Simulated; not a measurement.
**Single-point calculation, with input and output: SmSb (part 1 of 2)**

System: SmSb (Fm-3m, 4 atoms in the cell).
Method: DFT, PBE, PAW with the program's default frozen-core files, scalar-relativistic, no spin polarisation.

The structure derives from an entry of the Crystallography Open Database. It belongs to a series of runs on one base structure; here: no spin polarisation, PAW files. Figures and captions count atoms from 1; the log counts them from 0 in places.

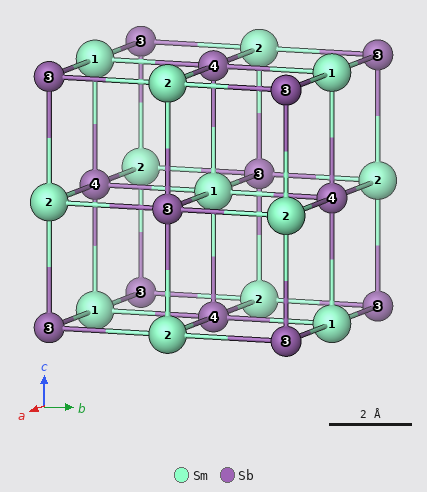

Figure 1. The input geometry (ball-and-stick view of the cell 2 times as large as that of the calculation, set on its symmetry axes, seen slightly off an axis; atoms are numbered from 1 in the order of the input). Near neighbours in the crystal (not all of them lie inside the picture): Sm has 6 Sb at 3.13 Å; Sb has 6 Sm at 3.13 Å.

Input
```yaml
crystal:
  lattice:
    - [0.0, -3.134, 3.134]
    - [0.0, 3.134, 3.134]
    - [-6.268, 0.0, 0.0]
  atoms:
    - { symbol: Sm, position: [0.0, 0.0, 0.5] }
    - { symbol: Sm, position: [0.5, 0.5, 0.0] }
    - { symbol: Sb, position: [0.0, 0.0, 0.0] }
    - { symbol: Sb, position: [0.5, 0.5, 0.5] }
kpoints:
  mp_grid: { grid: [7, 7, 5] }
scf:
  occupations: { method: fermi_dirac, width: 0.03 }
hamiltonian:
  xc: pbe
  pseudopotentials: { kind: paw }
output:
  forces: true
  stress: true
  eigenvalues: true
```

Hardware: 2 threads of Intel Xeon (Granite Rapids), 32 GiB of memory available, shared host.

Launch command:
```bash
dft run input.yaml --threads 2 --pin off --max-ram 6144MiB --backend cpu --events-out ev --progress --plain --runs-dir out
```

Output
```
band count auto-derived: 45 (N_el = 62.0; filled up to band 31; 38 by the electrons, moments and atoms)
Engine: dft, x86_64-unknown-linux-gnu
Pseudopotentials: kind: paw
Pseudopotential: Sm, paw, valence charge 16, recommended cutoff 420 eV (normal), Sm.paw
Pseudopotential: Sb, paw, valence charge 15, recommended cutoff 420 eV (normal), Sb.paw
Functional definition: PBE
  parameter kappa = 0.804
  parameter beta = 0.06672455060314922
  exchange = pbe_x(kappa = kappa, mu = beta*pi^2/3)
  correlation = pbe_c(beta = beta)
Crystal: 4 atoms, lattice volume = 123.128 Å³
Basis set: ecut = 420 eV, 2429 PW (Γ), exchange–correlation on 60×60×90 points (8 copies of the dense FFT grid, shifted against one another)
Bands: 45, of which v1, the nominal top of the filled ones, is band 31 counted from 1 (30 counted from 0)
Symmetry: 32 space group operations
Space group: Fm-3m (ITA 225), of the structure as read, at distance tolerance 5.0e-5 Å
k-points: 30 of 245
Non-local potential: Sm, projectors of the file, l = 0: 3, l = 1: 2, l = 2: 2, l = 3: 3
Non-local potential: Sb, projectors of the file, l = 0: 2, l = 1: 2, l = 2: 2, l = 3: 2
PAW form: soft (Blöchl's): semilocal exchange-correlation on the pseudo side does not see the compensation charge
PAW one-centre angular grid: Sm, 590 points (default); XC on 64 Gauss nodes
PAW one-centre angular grid: Sb, 590 points (default); XC on 64 Gauss nodes
Initial density: superposition of atomic densities (neutral atoms: chi_scale 0, normalization atom), corrected by the library's trained network
Initial wavefunctions: pseudopotential atomic-orbital guess
Functional: x = pbe(κ = 0.804, μ = 0.2195149727645171), c = pbe(β = 0.06672455060314922)
SCF iter   1: F=—  HF=-29452.311663 eV  |F-HF|=—  |Δ(HF+E_count)|=         —  Δρ=7.36e-3  dr2=7.07e-2  ethr=1.77e-3  ⟨swp⟩=6.1  Hψ=5201  notcnv=0
preconditioner: auto → Kerker (q_TF=auto, 2.433 Å⁻¹)  [metal: Δε(μ)=0.001 eV  Ē_g=8.673 eV  σ=0.030 eV  W_gap=0.01  n_scr=28 (ndim 8)  ℏωp=20.6 eV  f_vac=0.000  D(μ)=136.63/eV (n_scr^D=5844)]
SCF iter   2: F=—  HF=-29452.308574 eV  |F-HF|=—  |Δ(HF+E_count)|=   3.09e-3  Δρ=4.84e-3  dr2=2.62e-2  ethr=1.14e-4  ⟨swp⟩=1.9  Hψ=1815  notcnv=0  defer=8
SCF iter   3: F=—  HF=-29452.311579 eV  |F-HF|=—  |Δ(HF+E_count)|=   3.00e-3  Δρ=1.04e-2  dr2=4.79e-2  ethr=4.23e-5  ⟨swp⟩=1.3  Hψ=1336  notcnv=0  defer=13  recentre
SCF iter   4: F=—  HF=-29452.310454 eV  |F-HF|=—  |Δ(HF+E_count)|=   1.12e-3  Δρ=1.04e-2  dr2=5.60e-2  ethr=4.23e-5  ⟨swp⟩=1.3  Hψ=1345  notcnv=0  defer=12
SCF iter   5: F=—  HF=-29452.308174 eV  |F-HF|=—  |Δ(HF+E_count)|=   2.28e-3  Δρ=2.21e-3  dr2=3.40e-3  ethr=4.23e-5  ⟨swp⟩=1.6  Hψ=1369  notcnv=0  defer=13
SCF iter   6: F=—  HF=-29452.310908 eV  |F-HF|=—  |Δ(HF+E_count)|=   2.73e-3  Δρ=2.56e-3  dr2=1.29e-3  ethr=5.48e-6  ⟨swp⟩=1.0  Hψ=1322  notcnv=0  defer=13
SCF iter   7: F=—  HF=-29452.311112 eV  |F-HF|=—  |Δ(HF+E_count)|=   2.04e-4  Δρ=2.66e-3  dr2=1.46e-3  ethr=2.08e-6  ⟨swp⟩=1.0  Hψ=1322  notcnv=0  defer=13
SCF iter   8: F=—  HF=-29452.311070 eV  |F-HF|=—  |Δ(HF+E_count)|=   4.20e-5  Δρ=2.72e-3  dr2=1.53e-3  ethr=2.08e-6  ⟨swp⟩=1.0  Hψ=1322  notcnv=0  defer=13
SCF iter   9: F=—  HF=-29452.310165 eV  |F-HF|=—  |Δ(HF+E_count)|=   9.06e-4  Δρ=2.37e-3  dr2=9.24e-4  ethr=2.08e-6  ⟨swp⟩=1.0  Hψ=1322  notcnv=0  defer=13
SCF iter  10: F=—  HF=-29452.307701 eV  |F-HF|=—  |Δ(HF+E_count)|=   2.46e-3  Δρ=1.62e-3  dr2=4.48e-4  ethr=1.49e-6  ⟨swp⟩=1.0  Hψ=1322  notcnv=0  defer=13
SCF iter  11: F=—  HF=-29452.305713 eV  |F-HF|=—  |Δ(HF+E_count)|=   1.99e-3  Δρ=2.22e-4  dr2=3.57e-5  ethr=7.22e-7  ⟨swp⟩=2.0  Hψ=1705  notcnv=0  defer=13
SCF iter  12: F=—  HF=-29452.305711 eV  |F-HF|=—  |Δ(HF+E_count)|=   1.89e-6  Δρ=1.71e-4  dr2=6.50e-6  ethr=5.76e-8  ⟨swp⟩=1.0  Hψ=1322  notcnv=0  defer=13
SCF iter  13: F=—  HF=-29452.305715 eV  |F-HF|=—  |Δ(HF+E_count)|=   3.92e-6  Δρ=1.83e-4  dr2=6.42e-6  ethr=1.05e-8  ⟨swp⟩=1.0  Hψ=1322  notcnv=0  defer=13
SCF iter  14: F=—  HF=-29452.305728 eV  |F-HF|=—  |Δ(HF+E_count)|=   1.38e-5  Δρ=5.56e-4  dr2=1.13e-4  ethr=1.03e-8  ⟨swp⟩=1.0  Hψ=1322  notcnv=0  defer=13  recentre
SCF iter  15: F=—  HF=-29452.305698 eV  |F-HF|=—  |Δ(HF+E_count)|=   3.03e-5  Δρ=6.18e-5  dr2=1.74e-6  ethr=1.03e-8  ⟨swp⟩=1.3  Hψ=1341  notcnv=0  defer=13
SCF iter  16: F=—  HF=-29452.305698 eV  |F-HF|=—  |Δ(HF+E_count)|=   3.34e-7  Δρ=2.71e-5  dr2=2.80e-7  ethr=2.81e-9  ⟨swp⟩=1.0  Hψ=1322  notcnv=0  defer=13
SCF iter  17: F=—  HF=-29452.305698 eV  |F-HF|=—  |Δ(HF+E_count)|=   8.19e-8  Δρ=2.16e-5  dr2=1.55e-7  ethr=4.52e-10  ⟨swp⟩=1.0  Hψ=1322  notcnv=0  defer=13
SCF iter  18: F=-29452.305698 eV  HF=-29452.305698 eV  |F-HF|=8.98e-9  |Δ(HF+E_count)|=   9.94e-8  Δρ=6.54e-6  dr2=2.12e-8  ethr=1.61e-10  ⟨swp⟩=7.7  Hψ=4415  notcnv=0
SCF 1 converged in 18 iterations: F = -29452.305698 eV  dr2 = 2.12e-8
  greatest PAW one-centre occupation: 0.995 electrons in one spin orbital (limit 2), on the Sb atom at site 3 (counted from 0), in its partial waves of l = 2
Following the negative reading down, search 1: the free energy F (with its fill's electron-count term) along its direction. At the converged state itself: F - F(close) = -1.819e-11 eV
  point 1 (+, 4.0e-4 eV away): F - F(close) = -2.097e-4 eV
  point 2 (+, 1.6e-3 eV away): F - F(close) = -8.359e-4 eV
  point 3 (+, 6.4e-3 eV away): F - F(close) = -3.314e-3 eV
  point 4 (+, 2.6e-2 eV away): F - F(close) = -1.268e-2 eV
  point 5 (+, 1.0e-1 eV away): F - F(close) = -4.046e-2 eV
  point 6 (+, 4.1e-1 eV away): F - F(close) = -3.672e-2 eV
  point 7 (-, 6.4e-3 eV away): F - F(close) = -3.223e-3 eV
  point 8 (-, 2.6e-2 eV away): F - F(close) = -1.217e-2 eV
  point 9 (-, 1.0e-1 eV away): F - F(close) = -3.997e-2 eV
  point 10 (-, 4.1e-1 eV away): F - F(close) = -8.360e-2 eV
  point 11 (-, 1.6e0 eV away): F - F(close) = -2.178e-3 eV
Initial density: handed on by an earlier stage of this run
Initial wavefunctions: those handed on with the density
```

Run time: the run behind this (4 atoms in its input) took 20 s (wall time) on 2 threads of Intel Xeon 6975P-C (Granite Rapids). The machine was shared with other jobs. The program was a development build.
